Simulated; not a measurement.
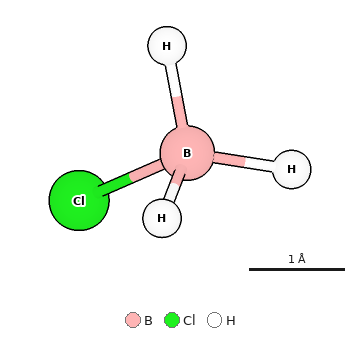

The input geometry (ball-and-stick view, seen at a tilt). Bond lengths as drawn: B–Cl 1.88 Å and B–H 1.17 Å.

Single-point calculation, with input and output: BH₃Cl (charge −4)

BH₃Cl, charge −4, multiplicity 2, computed with UHF, ccsd_t/def2-TZVPD.

Some settings of this run were made unusual or wrong on purpose. The geometry was changed on purpose from one at this level: PBE0-D4/def2-TZVPD.

Input file
```yaml
crystal:
  periodic: [false, false, false]
  atoms:
    - {symbol: B, position_ang: [-0.001348, 0.002102, -0.171396]}
    - {symbol: Cl, position_ang: [0.013436, -0.020974, 1.708290]}
    - {symbol: H, position_ang: [1.117643, 0.011132, -0.521060]}
    - {symbol: H, position_ang: [-0.568968, 0.975218, -0.495961]}
    - {symbol: H, position_ang: [-0.560763, -0.967488, -0.519874]}
basis:
  gaussian: {orbitals: def2-TZVPD, final_grid: {core_spheres: 20, valence_spheres: 16, degree: 47}}
total_charge: -4
magnetization: {spin_polarized: true, initial_magnetization: 1}
hamiltonian: {xc: {name: HF}}
correlation: {method: ccsd_t}
```

Run on 4 threads of Arm Neoverse V1, 23 GiB of memory available, shared host.

Run as:
```bash
dft run in.yaml --threads 4 --pin off --events-out ev --progress --plain --max-ram 3916MiB
```

What the program printed
```
Functional definition: HF
  name "HF"
  cite "Fock, Z. Phys. 61, 126 (1930) doi:10.1007/BF01340294"
  parent pbe
  exchange = exact_x
  correlation = 0
732 factors; integrals over basis functions are off by at most 8.4e-4 eV
mean field evaluation 1: about -13046.9762 eV, gradient 9.8e1 eV
mean field evaluation 2: about -13049.0410 eV, gradient 9.8e1 eV
mean field evaluation 4: about -13113.9582 eV, gradient 9.3e1 eV
mean field evaluation 8: about -13200.1965 eV, gradient 4.9e-1 eV
mean field evaluation 16: about -13201.7219 eV, gradient 9.5e-5 eV
mean field evaluation 32: about -13201.6317 eV, gradient 4.8e-1 eV
mean field evaluation 64: about -13201.7219 eV, gradient 1.1e-5 eV
mean field evaluation 96: about -13201.7067 eV, gradient 1.9e-1 eV
mean field evaluation 128: about -13201.1575 eV, gradient 7.6e-1 eV
mean field evaluation 160: about -13092.7762 eV, gradient 9.9e1 eV
mean field evaluation 192: about -13166.7401 eV, gradient 4.5e1 eV
mean field evaluation 224: about -13201.6313 eV, gradient 1.2e0 eV
mean field evaluation 256: about -13200.9836 eV, gradient 6.5e-3 eV
mean field evaluation 288: about -13200.4574 eV, gradient 1.1e0 eV
mean field evaluation 320: about -13200.7480 eV, gradient 8.1e-2 eV
mean field evaluation 352: about -13200.1962 eV, gradient 5.9e-2 eV
mean field evaluation 384: about -13200.1921 eV, gradient 1.1e-2 eV
mean field evaluation 416: about -13199.4643 eV, gradient 1.5e-2 eV
mean field evaluation 448: about -13199.6135 eV, gradient 1.0e-2 eV
mean field evaluation 480: about -13199.0668 eV, gradient 2.9e-2 eV
mean field evaluation 512: about -13198.3207 eV, gradient 2.7e-1 eV
mean field evaluation 544: about -13198.2821 eV, gradient 7.4e-3 eV
mean field evaluation 576: about -13198.2738 eV, gradient 6.0e-3 eV
mean field evaluation 608: about -13094.5683 eV, gradient 9.8e1 eV
mean field evaluation 640: about -13134.2193 eV, gradient 6.7e1 eV
mean field evaluation 672: about -13166.2442 eV, gradient 1.5e1 eV
mean field evaluation 704: about -13176.1454 eV, gradient 4.3e0 eV
mean field evaluation 736: about -13173.6185 eV, gradient 5.4e0 eV
mean field evaluation 768: about -13170.7645 eV, gradient 1.5e1 eV
mean field evaluation 800: about -13165.9083 eV, gradient 1.6e1 eV
mean field evaluation 832: about -13174.9174 eV, gradient 5.8e0 eV
mean field evaluation 864: about -13201.6875 eV, gradient 6.9e-1 eV
mean field evaluation 896: about -13200.9813 eV, gradient 1.6e-3 eV
mean field evaluation 928: about -13200.4026 eV, gradient 9.1e-1 eV
mean field evaluation 960: about -13200.2034 eV, gradient 7.4e-2 eV
mean field evaluation 992: about -13200.0281 eV, gradient 4.2e-4 eV
mean field evaluation 1024: about -13200.0310 eV, gradient 1.8e-3 eV
mean field evaluation 1056: about -13198.0666 eV, gradient 6.0e-1 eV
a density is far from that of the atoms, so the factors are made again for it
824 factors; integrals over basis functions are off by at most 8.2e-4 eV
mean field evaluation 1088: about -13201.7223 eV, gradient 8.9e-6 eV
mean field evaluation 1120: about -13201.7223 eV, gradient 1.7e-6 eV
mean field evaluation 1152: about -13201.7091 eV, gradient 2.3e-1 eV
mean field evaluation 1184: about -13090.7803 eV, gradient 1.0e2 eV
mean field evaluation 1216: about -13132.0822 eV, gradient 6.8e1 eV
mean field evaluation 1248: about -13201.7214 eV, gradient 3.8e-1 eV
mean field evaluation 1280: about -13200.9868 eV, gradient 1.6e-1 eV
mean field evaluation 1312: about -13200.7279 eV, gradient 2.7e-2 eV
mean field evaluation 1344: about -13200.7472 eV, gradient 8.2e-2 eV
mean field evaluation 1376: about -13200.1980 eV, gradient 1.3e-3 eV
mean field evaluation 1408: about -13199.4659 eV, gradient 4.7e-3 eV
mean field evaluation 1440: about -13199.6258 eV, gradient 1.2e-3 eV
mean field evaluation 1472: about -13199.0749 eV, gradient 2.4e-3 eV
mean field evaluation 1504: about -13198.2853 eV, gradient 8.4e-4 eV
mean field evaluation 1536: about -13090.4931 eV, gradient 1.0e2 eV
mean field evaluation 1568: about -13174.1115 eV, gradient 9.0e0 eV
mean field evaluation 1600: about -13172.0943 eV, gradient 1.5e1 eV
mean field evaluation 1632: about -13167.5848 eV, gradient 1.2e1 eV
mean field evaluation 1664: about -13176.5290 eV, gradient 4.4e0 eV
mean field evaluation 1696: about -13173.5191 eV, gradient 5.1e0 eV
mean field evaluation 1728: about -13170.6247 eV, gradient 1.4e1 eV
mean field evaluation 1760: about -13168.9318 eV, gradient 1.7e1 eV
mean field evaluation 1792: about -13174.5978 eV, gradient 8.4e0 eV
mean field -13201.72234195 eV, -485.1543476178 hartree, gradient 2.9e-6 eV, S^2 0.750296; 20 other end points of the search recorded, 0 dependent functions left out
determinant -13201.72234195 eV, -485.1543476178 hartree, with singles and doubles -13212.36243761 eV, -485.5453639212 hartree
determinant -13200.98665285 eV, -485.1273115422 hartree, with singles and doubles -13211.55052603 eV, -485.5155267212 hartree
determinant -13200.74024470 eV, -485.1182562098 hartree, with singles and doubles -13211.46497321 eV, -485.5123827127 hartree
determinant -13200.72801398 eV, -485.1178067391 hartree, with singles and doubles -13211.52885993 eV, -485.5147305067 hartree
determinant -13200.19796671 eV, -485.0983278609 hartree, with singles and doubles -13211.18191440 eV, -485.5019804933 hartree
determinant -13199.85740640 eV, -485.0858125004 hartree, with singles and doubles -13210.63258092 eV, -485.4817928604 hartree
determinant -13199.62583550 eV, -485.0773024270 hartree, with singles and doubles -13210.35820285 eV, -485.4717096523 hartree
determinant -13199.46590107 eV, -485.0714249449 hartree, with singles and doubles -13210.49618828 eV, -485.4767805234 hartree
determinant -13199.07490401 eV, -485.0570560681 hartree, with singles and doubles -13209.99114519 eV, -485.4582205322 hartree
determinant -13198.28531448 eV, -485.0280391881 hartree, with no singles and doubles
determinant -13198.27398270 eV, -485.0276227526 hartree, with no singles and doubles
determinant -13201.72234195 eV, -485.1543476178 hartree, with singles and doubles -13212.28391118 eV, -485.5424781281 hartree
determinant -13200.98665285 eV, -485.1273115422 hartree, with singles and doubles -13211.47690796 eV, -485.5128213067 hartree
determinant -13200.74024470 eV, -485.1182562098 hartree, with singles and doubles -13211.38814759 eV, -485.5095594236 hartree
determinant -13200.72801398 eV, -485.1178067391 hartree, with singles and doubles -13211.44619629 eV, -485.5116926736 hartree
determinant -13200.19796671 eV, -485.0983278609 hartree, with singles and doubles -13211.08116879 eV, -485.4982781607 hartree
determinant -13199.85740640 eV, -485.0858125004 hartree, with singles and doubles -13210.57371655 eV, -485.4796296348 hartree
determinant -13199.62583550 eV, -485.0773024270 hartree, with singles and doubles -13210.28287831 eV, -485.4689415266 hartree
determinant -13199.46590107 eV, -485.0714249449 hartree, with singles and doubles -13210.43791643 eV, -485.4746390723 hartree
determinant -13199.07490401 eV, -485.0570560681 hartree, with singles and doubles -13209.91204970 eV, -485.4553138266 hartree
6 core orbitals not correlated: weight in the atoms' cores, before any rotation towards them, 1.000 or more for the frozen orbitals, at most 0.000 for the correlated occupied ones
reference -13201.72234195 eV, -485.1543476178 hartree; 9, 8 occupied and 95, 96 virtual orbitals, 824 factors
second order -9.55469642 eV of doubles, -0.00000000 eV of singles
cycle   1  -10.56266025 eV  change   -1.1e-3 eV  update   1.1e-3
cycle   2  -10.56302487 eV  change   -3.6e-4 eV  update   7.5e-4
cycle   3  -10.56306269 eV  change   -3.8e-5 eV  update   4.3e-4
cycle   4  -10.56284696 eV  change    2.2e-4 eV  update   1.1e-4
cycle   5  -10.56291642 eV  change   -6.9e-5 eV  update   4.3e-5
cycle   6  -10.56299558 eV  change   -7.9e-5 eV  update   1.1e-5
cycle   7  -10.56299836 eV  change   -2.8e-6 eV  update   3.8e-6
perturbative correction -0.44161635 eV, -0.0162291017 hartree
Total energy: -13212.72695666 eV, -485.5587597492 hartree
```

What the run reported

```csv
quantity,value
outcome,converged
total energy,−13212.7270 eV
mean-field energy,−13201.7223 eV
CCSD correlation,−10.5630 eV
(T) correction,−0.4416 eV
T1 diagnostic,0.016
⟨S²⟩,0.750
SCF solution under orbital rotations,stable
wall time,66 s (CPU time 4 min)
peak memory,0.99 GiB
```

A setting was made wrong on purpose: charge. The run converged all the same; its numbers are those of the faulty input and shouldn't be used.
